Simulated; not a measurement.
# W_B (+2) in a 54-atom cell of BP (F-43m), part 2 of 2

One charge state (+2) of a substitutional impurity in BP (F-43m), run in a cell of 54 host atoms with 1 B taken out and 1 W put in.

Plane-wave PAW DFT, r2SCAN; relaxation and single points of a defect supercell at fixed charge in a uniform background.

So far: The starting structure; Relaxing the atoms, r2SCAN.

### Step 2. Relaxing the atoms, r2SCAN (continued)

Level of this step: plane-wave PAW DFT, r2SCAN; relaxation of all atoms of a defect supercell at fixed charge in a uniform background; PAW set soft_1.

The steps of the relaxation:

| step | energy less that of the first step (eV) | largest force component (eV/Å) |
| --- | --- | --- |
| 1 | 0.0000 | 7.7440 |
| 2 | -6.3169 | 2.1708 |
| 3 | -7.5027 | 0.4399 |
| 4 | -7.5427 | 0.0710 |
| 5 | -7.5439 | 0.0175 |

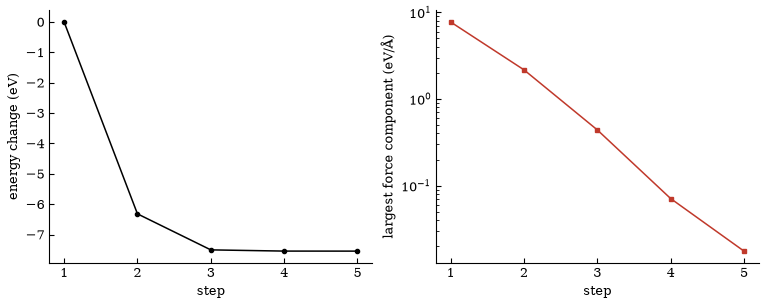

Energy and largest force along the relaxation.

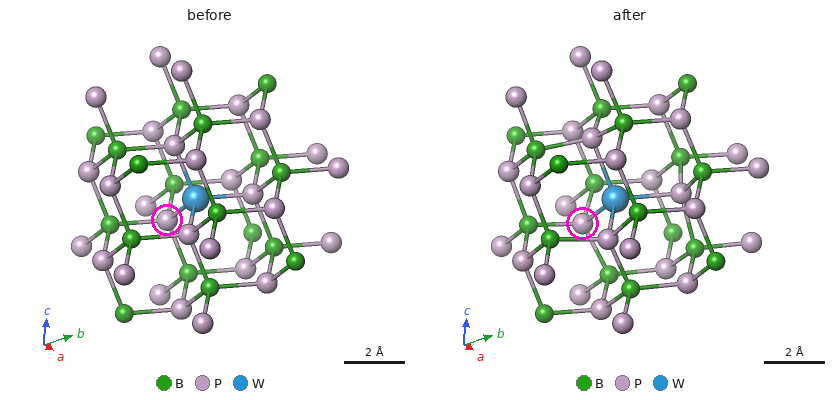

Before and after: the atoms that start within 5 Å of the centre. P22, which moves most, is ringed if it is among them.

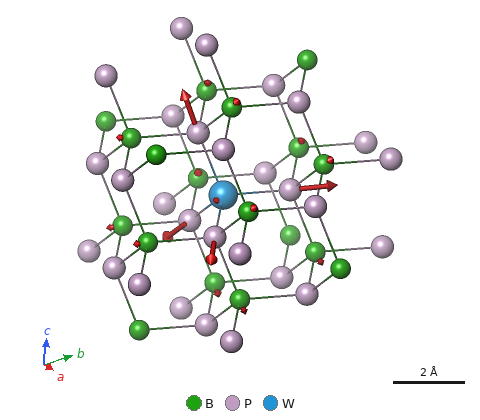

Displacements in the relaxation from the typed sites near the centre, exaggerated, the mean shift taken out; the longest in the cell stands for 0.32 Å.

The atoms that moved most (Å, from the sites as typed, ahead of the random displacement, the mean shift of all atoms taken out):

| atom | dx | dy | dz | length |
| --- | --- | --- | --- | --- |
| P22 | -0.185 | -0.184 | -0.187 | 0.321 |
| P40 | -0.149 | 0.165 | 0.168 | 0.278 |
| P24 | 0.166 | 0.167 | -0.145 | 0.277 |
| P28 | 0.166 | -0.148 | 0.165 | 0.277 |
| B29 | 0.025 | -0.040 | -0.039 | 0.061 |
| B43 | 0.038 | 0.037 | 0.029 | 0.061 |
| B41 | -0.038 | 0.022 | -0.039 | 0.059 |
| B53 | 0.037 | 0.029 | 0.036 | 0.059 |

The largest force component ends at 0.0175 eV/Å, within the tolerance of 0.02 eV/Å. The energy fell by 7.54 eV, counted from the randomly displaced start.

Neighbours of W47 at the end:

| atom | distance (Å) |
| --- | --- |
| P22 | 2.245 |
| P24 | 2.255 |
| P28 | 2.255 |
| P40 | 2.256 |
| B45 | 3.228 |
| B41 | 3.230 |
| B29 | 3.232 |
| B5 | 3.252 |
| B37 | 3.254 |
| B25 | 3.255 |
| B51 | 3.255 |
| B9 | 3.257 |
| B35 | 3.257 |
| B11 | 3.291 |
| B53 | 3.292 |
| B43 | 3.294 |

### Step 3. Single point

This run also reports how far each state near the gap is spread, and the spin density at the nuclei.

The input, qp2_M1.point/input.yaml:

```yaml
crystal:
  checkpoint: "../qp2_M1.relax.run"
  host: checkpoint
total_charge: 2
basis:
  ecutwfc: 500
  xc_grid: 2
hamiltonian:
  xc: r2scan
  pseudopotentials: { kind: paw, paw: { folder: soft_1 } }
kpoints:
  mp_grid: { grid: [2, 2, 2], shift: [0.5, 0.5, 0.5] }
magnetization:
  spin_polarized: true
  initial_magnetization: 1
  spin_locking: { lock_magnetization: hard }
scf:
  occupations: { method: fixed }
  max_iter: 80
output:
  forces: true
  eigenvalues: true
  charged_corrections:
    epsilon: 9.31
    static_epsilon: 9.42
    defect_position: [0.666667, 0.333333, 0.666667]
  eigenstates: { localisation: true }
  populations: true
  efg: {}
checkpoint:
  read: "../qp2_M1.relax.run"
  write: "../qp2_M1.point.run"
  compress: false
  write_wavefunctions: false
  write_every: 100000
```

Started as:

```sh
dft run input.yaml --threads 4 --pin off --max-ram 7536MiB --backend cpu --events-out ev --progress --plain --runs-dir out
```

Numbers of over 12 decimals in the logs are rounded to 6 here.

The program printed:

```text
[...]
crystal.checkpoint: the structure is that of <dir>, a `relax` run, at its step 5: its result, under r2scan at a charge of 2 e; 54 atoms read, 1 with a starting moment; crystal.structure_sha256 for this input is
W: output.efg is read without spin–orbit coupling, which moves field gradients at and beside such atoms by some per cent and up to a factor of two; PAW files take it under magnetization.noncollinear and magnetization.spin_orbit
[...]
Crystal: 54 atoms, lattice volume = 630.129 Å³
Basis set: ecut = 500 eV, 16049 PW (Γ), exchange–correlation on 144×144×144 points (8 copies of the dense FFT grid, shifted against one another)
Bands: 167, of which v1, the nominal top of the filled ones, is band 113 counted from 1 (112 counted from 0)
Symmetry: 1 space group operations
[...]
k-points: 4 of 8 (time reversal used)
[...]
Stability of the state it starts from, as read at its close in the collinear treatment: not read, because the mixer in use, unlike msr1, does not test its closes by its own steps (another_mixer); its run was given moments
Starting moments: Σ|m| = 1 μB on 1 of 54 sites; this step starts from the density that it was given
[...]
SCF iter   1: F=—  HF=-35005.977359 eV  |F-HF|=—  |Δ(HF+E_count)|=         —  Δρ=1.34e-6 (↑1.32e-6 ↓1.34e-6)  dr2=3.50e-8  dr2_τ=1.90e-10  dr2_m=9.22e-11  M=1.000 μB ∫|m|=1.788 μB  β_m=1.20  ethr=4.93e-11  ⟨swp⟩=3.0  Hψ=3136  notcnv=0
[...]
SCF iter   2: F=-35005.977359 eV  HF=-35005.977359 eV  |F-HF|=9.15e-9  |Δ(HF+E_count)|=   7.25e-9  Δρ=1.02e-6 (↑1.01e-6 ↓1.02e-6)  dr2=1.99e-8  dr2_τ=1.06e-10  dr2_m=1.58e-11  M=1.000 μB ∫|m|=1.788 μB  ethr=1.56e-11  ⟨swp⟩=2.2  Hψ=2270  notcnv=0
SCF 1 converged in 2 iterations: F = -35005.977359 eV  dr2 = 1.99e-8
[...]
this state was not tested for a lower state beside it, because the mixer in use, unlike msr1, does not test its closes by its own steps (another_mixer; see scf.mixing.algorithm and scf.lower_state_search)
SCF converged after 2 iterations
Magnetization: 1.0000 μB (113.0000 up, 112.0000 down)
Absolute magnetization: 1.7949 μB (∫|ρ↑−ρ↓|, with the PAW one-centre terms)
[...]
Per-site moments (μB) at R_I (Å): [(-0.00610694, 0.806257), (-0.00279257, 0.801929), (-0.00516981, 0.806047), [... 51 left out ...]
Free energy (F): -35005.977359 eV
[...]
Internal energy: -35005.977359 eV  (E = F + TS)
E sigma→0 (E₀):  -35005.977359 eV
Fermi energy:    9.302361 (↑ 9.280940, ↓ 9.302361) eV
[...]
--- Forces (eV/Å), atoms counted from 1 ---
  atom   1  B     -0.00098931     0.00236105    -0.00063112
  atom   2  P     -0.00205449    -0.00133697    -0.00390176
  [... 2 atoms left out ...]
  atom   5  B     -0.00680778     0.00627745    -0.00334001
  [... 16 atoms left out ...]
  atom  22  P     -0.00837050    -0.01344043     0.01158006
  [... 1 atom left out ...]
  atom  24  P      0.01563574    -0.01102490    -0.01139473
  atom  25  B     -0.00333723     0.01284171    -0.00230645
  [... 2 atoms left out ...]
  atom  28  P      0.00418067     0.01667741     0.01497882
  [... 6 atoms left out ...]
  atom  35  B     -0.00152573    -0.00072138    -0.00632037
  [... 1 atom left out ...]
  atom  37  B     -0.00521988     0.00507740     0.00538383
  [... 2 atoms left out ...]
  atom  40  P      0.01758002     0.00586758    -0.00088997
  [... 6 atoms left out ...]
  atom  47  W     -0.01610227    -0.00702476    -0.00714494
  [... 3 atoms left out ...]
  atom  51  B     -0.00324783    -0.00500283    -0.00262104
  [... 3 atoms left out ...]
  max |Σ_I F_I| component: 8.57e-4 eV/Å
--- PAW observables at the nuclei: V_zz in 10²¹ V/m², potentials from the cell's mean, atoms counted from 1 ---
  [... 8 lines on atoms farther from the defect left out ...]
  atom   5  B  V_zz =    +0.465557   η = 0.3087   by run symmetry: allowed
            electrostatic potential = -326.334227 V   contact ρ = 485.208901 e/Å³   contact ρ_s (e/Å³): all electrons +0.100890, valence +0.092065
  [... 32 lines on atoms farther from the defect left out ...]
  atom  22  P  V_zz =    -2.622339   η = 0.1087   by run symmetry: allowed
[...]
atom  24  P  V_zz =    -2.806624   η = 0.3478   by run symmetry: allowed
[...]
atom  25  B  V_zz =    +0.495315   η = 0.2845   by run symmetry: allowed
[...]
atom  28  P  V_zz =    -2.832438   η = 0.3523   by run symmetry: allowed
[...]
atom  35  B  V_zz =    +0.484690   η = 0.2419   by run symmetry: allowed
[...]
atom  37  B  V_zz =    +0.464682   η = 0.2933   by run symmetry: allowed
[...]
atom  40  P  V_zz =    -2.779464   η = 0.3167   by run symmetry: allowed
[...]
atom  47  W  V_zz =    -7.438988   η = 0.0674   by run symmetry: allowed
[...]
atom  51  B  V_zz =    +0.478344   η = 0.2466   by run symmetry: allowed
[...]
--- Charged-cell corrections in eV (Makov–Payne, q = +2.000 e, ε = 9.310 of the electrons, 9.420 with the ions) ---
[...]
E_corr1          = +1.042146  (monopole, q²α_M/2εL)
  F Makov-Payne    = n/a  (the rows are of the electrons' constant alone; dft place-levels tells what screens the charge)
[...]
--- Band table (eV; the first three rows and the last of 8) ---
[...]
[... further k-points left out ...]
--- Löwdin populations: 54 sites ---
  site symbol       q [e]    m [muB]
     0      B      3.6157    -0.0101
     1      P      4.2377    -0.0042
  [... 2 atoms left out ...]
     4      B      3.6212     0.0060
  [... 16 atoms left out ...]
    21      P      4.4172    -0.0412
  [... 1 atom left out ...]
    23      P      4.4244    -0.0393
    24      B      3.6217     0.0085
  [... 2 atoms left out ...]
    27      P      4.4243    -0.0409
  [... 6 atoms left out ...]
    34      B      3.6220     0.0078
  [... 1 atom left out ...]
    36      B      3.6213     0.0058
  [... 2 atoms left out ...]
    39      P      4.4240    -0.0387
  [... 6 atoms left out ...]
    46      W     13.4201     1.2087
  [... 3 atoms left out ...]
    50      B      3.6216     0.0072
  [... 3 atoms left out ...]
  spilling = 0.008205 (of n_electrons = 225.000000)
```

Run time: 58 s. Hardware: 4 threads of Arm Neoverse V1, shared host; peak memory 3.1 GiB.

From eigenstates.tsv, first k-point; energies on the run's zero. The participation number counts the atoms that a state is spread over, of 54; bands count from 0.

| spin | band | energy (eV) | occupation | participation | largest share on | share |
| --- | --- | --- | --- | --- | --- | --- |
| down | 106 | 8.128 | 1.00 | 46.4 | P6 | 0.03 |
| down | 107 | 8.472 | 1.00 | 48.8 | W47 | 0.04 |
| down | 108 | 8.484 | 1.00 | 48.8 | W47 | 0.04 |
| down | 109 | 8.629 | 1.00 | 48.8 | W47 | 0.05 |
| down | 110 | 9.284 | 1.00 | 47.4 | B27 | 0.03 |
| down | 111 | 9.302 | 1.00 | 47.3 | B39 | 0.03 |
| down | 112 | 9.976 | 0.00 | 3.7 | W47 | 0.51 |
| down | 113 | 9.978 | 0.00 | 3.7 | W47 | 0.51 |
| down | 114 | 11.309 | 0.00 | 19.1 | W47 | 0.15 |
| down | 115 | 11.704 | 0.00 | 47.3 | P2 | 0.03 |
| down | 116 | 11.710 | 0.00 | 47.3 | W47 | 0.03 |
| up | 107 | 8.411 | 1.00 | 40.1 | W47 | 0.09 |
| up | 108 | 8.446 | 1.00 | 39.5 | W47 | 0.09 |
| up | 109 | 8.606 | 1.00 | 48.6 | W47 | 0.04 |
| up | 110 | 8.889 | 1.00 | 5.0 | W47 | 0.43 |
| up | 111 | 8.900 | 1.00 | 5.1 | W47 | 0.42 |
| up | 112 | 9.281 | 1.00 | 47.2 | W47 | 0.03 |
| up | 113 | 9.331 | 0.00 | 46.9 | W47 | 0.03 |
| up | 114 | 11.189 | 0.00 | 15.2 | W47 | 0.18 |
| up | 115 | 11.679 | 0.00 | 47.8 | P44 | 0.03 |
| up | 116 | 11.680 | 0.00 | 47.9 | P24 | 0.03 |
| up | 117 | 11.791 | 0.00 | 48.9 | W47 | 0.05 |

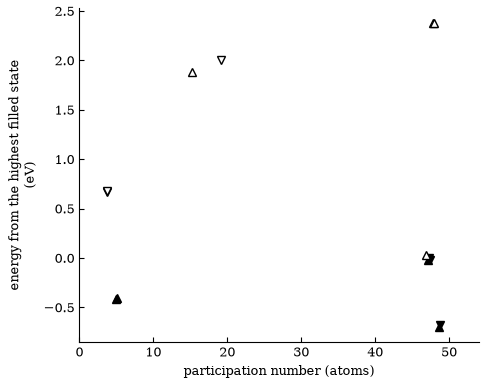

States next to the filling edge at the first k-point: energy against spread. Filled marks are occupied, open marks empty; triangles up and down are the spins.

Under r2SCAN at the first k-point of a 2×2×2 shifted mesh, the highest filled state is spin down, spread over 47 of 54 atoms, and the lowest empty one, 0.03 eV above it, is spin up, spread over 47 of 54 atoms.

Valence electrons by atom (Löwdin), nearest atoms first, with the excess over far atoms of the same element, which can also hold differences between inequivalent host sites (the log counts sites from 0):

| atom | distance from the centre (Å) | electrons | excess |
| --- | --- | --- | --- |
| W47 | 0.04 | 13.420 | - |
| P24 | 2.24 | 4.424 | 0.171 |
| P28 | 2.24 | 4.424 | 0.171 |
| P40 | 2.24 | 4.424 | 0.171 |
| P22 | 2.29 | 4.417 | 0.164 |
| B25 | 3.25 | 3.622 | 0.006 |
| B37 | 3.25 | 3.621 | 0.005 |
| B5 | 3.25 | 3.621 | 0.005 |

The largest moments in the atoms' spheres: W47 0.61, B29 0.01, P28 -0.01, B45 0.01, P22 -0.01, P24 -0.01 μB.

Isotropic hyperfine couplings from the contact spin densities (Fermi contact term with core polarisation, no dipolar part), the largest:

| atom | isotope | distance from the centre (Å) | contact spin density (e/Å³) | A (MHz) |
| --- | --- | --- | --- | --- |
| P24 | 31P | 2.24 | -0.248 | -66.5 |
| P40 | 31P | 2.24 | -0.247 | -66.4 |
| P22 | 31P | 2.29 | -0.246 | -65.9 |
| P28 | 31P | 2.24 | -0.245 | -65.8 |
| B51 | 11B | 3.25 | 0.102 | 21.6 |
| B37 | 11B | 3.25 | 0.101 | 21.5 |
| B35 | 11B | 3.25 | 0.101 | 21.5 |
| B25 | 11B | 3.25 | 0.101 | 21.5 |
| B9 | 11B | 3.26 | 0.101 | 21.5 |
| B5 | 11B | 3.25 | 0.101 | 21.4 |

From the caveats of place-levels on the r2SCAN run of this state at a 2×2×2 shifted mesh, each cut to its opening words:

- charge +2 (1 μB): it parts from the run at its places by a charge that spreads by about 1.4 Å along one vector (1.4 Å or more is wide), by its potential at epsilon 9.31, taken [...]
- charge +2 (1 μB): a band-filling correction moves a carrier to the host's band edge, which changes its energy by -0.847 eV
- charge +2 (1 μB): its alignment with the host at atomic sites is doubtful: the mean over the far sites moves by -0.1335 eV from their farther parts to their nearer, more than [...]
- charge +2 (1 μB): flagged: stability check not made

### Step 4. What came out

| Item | Value |
| --- | --- |
| charge | +2 |
| total moment | 1.00 μB, locked in the input |
| energy gained in the first finished relaxation of this state as set up | 7.54 eV, from the randomly displaced start |
| largest displacement from the ideal sites | 0.32 Å |
| neighbours of W47 | P 2.25, P 2.26, P 2.26, P 2.26, B 3.23, B 3.23, B 3.23, B 3.25, B 3.25, B 3.25, B 3.25, B 3.26, B 3.26 Å |
| move of W47 off its site | 0.04 Å |
| highest filled state at the first k-point | spin down, spread over 47 of 54 atoms |
| lowest empty state at the first k-point | 0.03 eV above it, spin up, spread over 47 of 54 atoms |

**Reading.** At charge +2 the cell relaxes by 7.54 eV from its start (a figure that depends in part on that start) in its first finished relaxation; after the last one (r2SCAN) atoms stand up to 0.32 Å from the ideal sites; at the first k-point the highest filled state is spread over 47 of 54 atoms and the lowest empty one lies 0.03 eV above it. place-levels (r2SCAN) holds charge +2 at 1 μB, and puts (+2/+1) at -0.01 eV (with band filling) above the valence top, with a gap of 1.41 eV. The energy fell by 7.544 eV from the randomly displaced start; against the sites as typed, P22 ends farthest off, by 0.32 Å, once the mean shift is taken out. Against a neutral run at the same places, place-levels reads the difference in charge as wide (1.37 Å where it is widest against the cell, wide from 1.36 Å); the carrier so read can be that of either run. Under r2SCAN at a 2×2×2 shifted mesh, the place-levels run that reads this state adds a band-filling term of -0.85 eV, which it does where it finds carriers beyond a band edge of the host. What this leaves open: r2SCAN makes the gap too small and tends to spread out bound carriers; spin–orbit coupling, which can matter with heavy atoms, is left out.

[Logs are printed without paths, hosts, clocks, repeated set-up lines and the standing remarks that a program may print on its own settings, such as how far it seeks lower states.]

[Hosts, paths, dates, database ids (printed as entryN), source tags and the programs' standing remarks are cut or masked in the printed files.]

[A defect's name tells the site on which it was built; relaxed atoms can leave that site.]

[For some hosts the program warned that the k-mesh of the response run may be too coarse for force constants and the static dielectric constant; such warnings are not shown here.]
